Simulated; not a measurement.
**WSiH₃+ (singlet): wave-function methods side by side at distance W1–Si2 = 6.331 Å, def2-SVP**

How much of the correlation energy of WSiH₃+ (singlet) does each wave-function method recover here?

Program: an electronic-structure code, Gaussian basis. Level of theory: def2-SVP, core rule «outside noble gas», up to 9 orbitals frozen. These are calculated values, not measurements.

The runs, in order: UHF; CCSD(T) on RHF; CCSD(T) on UHF; CISD; CCSDT(Q) on RHF; CASSCF and NEVPT2, 2 electrons in 2 orbitals; CASSCF and NEVPT2, 8 electrons in 8 orbitals.

19 further runs of the same task are left out: 1 for a known fault of the program, 14 that didn't finish, 4 set aside as unsound or not needed.

### 1 The system

The geometry derives from a PBE0/def2-TZVP stationary point (not a proven minimum). One bond is set to the value named and the two fragments are kept rigid. No spin-orbit coupling is included. Elements past krypton take def2 core potentials.

5 atoms, charge 1, spin multiplicity 1.

Atoms are counted from 1 here; the program's logs count them from 0.

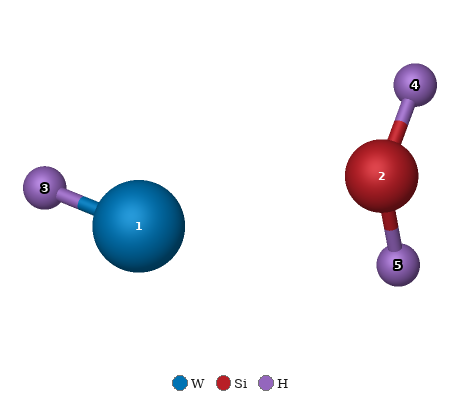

The structure; tungsten blue, silicon red, hydrogen purple; atoms are numbered from 1 in the order of the file.

Geometry (Å):

```xyz
5

W     0.28959   -0.22185    4.13896
Si    0.29530   -0.20219   -2.19200
H    -0.95474    0.88541    4.01387
H     0.81392    0.84614   -3.09979
H    -0.44407   -1.30752   -2.86104
```

In the tables R marks a restricted determinant and U an unrestricted one; 'pair' is the active space of 2 electrons in 2 orbitals; 'frontier' is the active space of 8 electrons in 8 orbitals; energies count from the table's Hartree-Fock row.

### 2 UHF

The input, in.yaml:

```yaml
crystal:
  periodic: [false, false, false]
  atoms:
    - {symbol: W, position_ang: [0.289594, -0.221849, 4.138962]}
    - {symbol: Si, position_ang: [0.295300, -0.202185, -2.192005]}
    - {symbol: H, position_ang: [-0.954745, 0.885410, 4.013875]}
    - {symbol: H, position_ang: [0.813921, 0.846144, -3.099787]}
    - {symbol: H, position_ang: [-0.444070, -1.307521, -2.861043]}
basis:
  gaussian: {orbitals: def2-SVP}
total_charge: 1
magnetization: {spin_polarized: true, initial_magnetization: 0}
hamiltonian: {xc: hf}
output: {orbitals: {seedname: orbitals}}
```

The run is started by

```console
dft run in.yaml --threads 1 --pin off --events-out ev --progress --plain --max-ram 2393MiB
```

The log of the run (excerpt; [...] marks lines left out):

```text
Functional definition: HF
  name "HF"
  cite "Fock, Z. Phys. 61, 126 (1930) doi:10.1007/BF01340294"
  parent pbe
[...]
644 factors; integrals over basis functions are off by at most 7.6e-4 eV
[...]
mean field -9701.14277526 eV, -356.5104213201 hartree, gradient 3.3e-6 eV, S^2 3.009592; 14 other end points of the search recorded, 0 dependent functions left out
reference -9701.14277526 eV, -356.5104213201 hartree; 15, 15 occupied and 50, 50 virtual orbitals, 644 factors
Total energy: -9701.14277526 eV, -356.5104213201 hartree
```

It took 17 s on 1 thread of AMD EPYC 9R45, shared host.

From the report: ⟨S²⟩ of the determinant 3.010 (pure singlet: 0.00). The determinant is far from a pure spin state, so its energy mixes those of several spin states (harmless only where they are near-degenerate, as at dissociation).

The unrestricted solution breaks the spin symmetry, so the restricted determinant is unstable here.

### 3 CCSD(T) on RHF

in.yaml: that of step 2 with these lines changed.

```diff
@@ -11,4 +11,3 @@
 total_charge: 1
-magnetization: {spin_polarized: true, initial_magnetization: 0}
-hamiltonian: {xc: hf}
-output: {orbitals: {seedname: orbitals}}
+magnetization: {spin_polarized: false}
+correlation: {method: ccsd_t, electrons: outside_noble_gas}
```

The command is unchanged.

The log of the run (excerpt; [...] marks lines left out):

```text
Functional definition: HF
  name "HF"
  cite "Fock, Z. Phys. 61, 126 (1930) doi:10.1007/BF01340294"
  parent pbe
[...]
644 factors; integrals over basis functions are off by at most 7.6e-4 eV
[...]
mean field -9698.87344840 eV, -356.4270250962 hartree, gradient 7.2e-10 eV, S^2 0.000000; 29 other end points of the search recorded, 0 dependent functions left out; unrestricted orbitals would lower it
[...]
determinant -9698.87344840 eV, -356.4270250962 hartree, with singles and doubles -9704.73868214 eV, -356.6425684607 hartree
determinant -9698.87330100 eV, -356.4270196792 hartree, with singles and doubles -9704.73920227 eV, -356.6425875749 hartree
determinant -9698.87328919 eV, -356.4270192454 hartree, with singles and doubles -9704.73922319 eV, -356.6425883438 hartree
determinant -9698.87322610 eV, -356.4270169268 hartree, with singles and doubles -9704.73888906 eV, -356.6425760648 hartree
[...]
determinant -9698.33807578 eV, -356.4073505153 hartree, with no singles and doubles
determinant -9698.25907424 eV, -356.4044472622 hartree, with singles and doubles -9704.88804038 eV, -356.6480572747 hartree
determinant -9698.23727138 eV, -356.4036460221 hartree, with singles and doubles -9704.88743647 eV, -356.6480350814 hartree
[...]
unrestricted determinant -9701.14269274 eV, -356.5104182875 hartree, S^2 3.0096
9 core orbitals not correlated: weight in the atoms' cores, before any rotation towards them, 0.999 or more for the frozen orbitals, at most 0.000 for the correlated occupied ones
reference -9698.84023053 eV, -356.4258043620 hartree; 6, 6 occupied and 50, 50 virtual orbitals, 644 factors
second order -4.59010474 eV of doubles, -0.00000000 eV of singles
cycle   1  -6.05081196 eV  change    1.2e-6 eV  update   9.2e-6
perturbative correction -0.26879810 eV, -0.0098781480 hartree
WARN: the results are in doubt because among natural orbitals full CI differs from the method by -0.285 eV
Total energy: -9705.15984059 eV, -356.6580457480 hartree
In doubt: among natural orbitals full CI differs from the method by -0.285 eV
```

Run time: 79 s. Hardware: 1 thread of AMD EPYC 9R45, shared host.

From the report: correlation -6.3196 eV; T1 0.075; largest double amplitude 0.20. The program marks this result as in doubt; its last lines say why.

### 4 CCSD(T) on UHF

in.yaml: that of step 3 with these lines changed.

```diff
@@ -11,3 +11,3 @@
 total_charge: 1
-magnetization: {spin_polarized: false}
+magnetization: {spin_polarized: true, initial_magnetization: 0}
 correlation: {method: ccsd_t, electrons: outside_noble_gas}
```

The command is unchanged.

The log of the run (excerpt; [...] marks lines left out):

```text
Functional definition: HF
  name "HF"
  cite "Fock, Z. Phys. 61, 126 (1930) doi:10.1007/BF01340294"
  parent pbe
[...]
644 factors; integrals over basis functions are off by at most 7.6e-4 eV
[...]
mean field -9701.14277526 eV, -356.5104213201 hartree, gradient 2.5e-10 eV, S^2 3.009592; 41 other end points of the search recorded, 0 dependent functions left out
determinant -9701.14277526 eV, -356.5104213201 hartree, with singles and doubles -9706.18410302 eV, -356.6956866979 hartree
determinant -9701.14276597 eV, -356.5104209786 hartree, with singles and doubles -9706.18411200 eV, -356.6956870281 hartree
determinant -9701.14275574 eV, -356.5104206029 hartree, with singles and doubles -9706.18402108 eV, -356.6956836869 hartree
determinant -9701.14272082 eV, -356.5104193194 hartree, with singles and doubles -9706.18392850 eV, -356.6956802845 hartree
[...]
determinant -9700.22715746 eV, -356.4767729867 hartree, with no singles and doubles
determinant -9700.22712348 eV, -356.4767717380 hartree, with no singles and doubles
determinant -9699.95514600 eV, -356.4667767499 hartree, with no singles and doubles
9 core orbitals not correlated: weight in the atoms' cores, before any rotation towards them, 0.999 or more for the frozen orbitals, at most 0.000 for the correlated occupied ones
reference -9701.13104228 eV, -356.5099901411 hartree; 6, 6 occupied and 50, 50 virtual orbitals, 644 factors
second order -3.84248932 eV of doubles, -0.00000000 eV of singles
cycle   1  -5.31174053 eV  change   -1.5e-6 eV  update   9.1e-6
[...]
cycle   5  -5.31176181 eV  change   -7.7e-6 eV  update   7.0e-6
perturbative correction -0.38907506 eV, -0.0142982448 hartree
WARN: the results are in doubt because among natural orbitals the method converges to other amplitudes
Total energy: -9706.83187916 eV, -356.7194920321 hartree
In doubt: among natural orbitals the method converges to other amplitudes
```

Run time: 3.9 min. Hardware: 1 thread of AMD EPYC 9R45, shared host; peak memory 0.28 GiB.

From the report: ⟨S²⟩ of the determinant 2.992 (pure singlet: 0.00); correlation -5.7008 eV; T1 0.038; largest double amplitude 0.28. The determinant is far from a pure spin state, so its energy mixes those of several spin states (harmless only where they are near-degenerate, as at dissociation). The program marks this result as in doubt; its last lines say why.

### 5 CISD

in.yaml: that of step 4 with these lines changed.

```diff
@@ -11,3 +11,2 @@
 total_charge: 1
-magnetization: {spin_polarized: true, initial_magnetization: 0}
-correlation: {method: ccsd_t, electrons: outside_noble_gas}
+correlation: {active_space: {ras: {orbitals: [6, 0, 50], electrons: 12, max_holes: 2, max_particles: 2}, fixed_orbitals: true}}
```

The command is unchanged.

The log of the run (excerpt; [...] marks lines left out):

```text
Functional definition: HF
  name "HF"
  cite "Fock, Z. Phys. 61, 126 (1930) doi:10.1007/BF01340294"
  parent pbe
[...]
644 factors; integrals over basis functions are off by at most 7.6e-4 eV
[...]
mean field -9698.87344840 eV, -356.4270250962 hartree, gradient 7.2e-10 eV, S^2 0.000000; 14 other end points of the search recorded, 0 dependent functions left out
reference -9698.87344840 eV, -356.4270250962 hartree; 15, 15 occupied and 50, 50 virtual orbitals, 644 factors
state -9704.11910166 eV, -356.6197992978 hartree
Total energy: -9704.11910166 eV, -356.6197992978 hartree
```

Run time: 6.5 s. Hardware: 1 thread of AMD EPYC 9R45, shared host.

From the report: 127,351 determinants.

[end of part 1 of 2]
